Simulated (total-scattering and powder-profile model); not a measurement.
# Ripples and resolution in the pair distribution function of Zn₃N₂

Zn₃N₂ (space group Cmcm, No. 63), with a = 3.370 Å, b = 5.839 Å and c = 11.889 Å (computed by DFT). G(r) was computed from the structure for neutrons, with the data cut at Q = 8, 16 and 30 Å⁻¹.

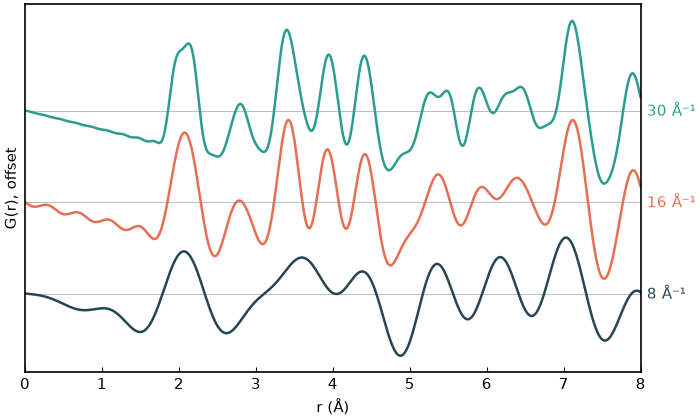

Two distances can be told apart only if they differ by about π/Q_max, which is 0.39 Å at 8 Å⁻¹ and 0.10 Å at 30 Å⁻¹. Thermal motion sets another limit: the pairs at the first distance alone give a peak about 0.17 Å wide, however far the data go. The cut also leaves ripples around every peak, with a period of about 2π/Q_max, 0.79 Å in the lowest curve. They are no distances, though they look like small peaks. The structure is taken as given: this run doesn't tell whether it is the form that the compound takes at room conditions.
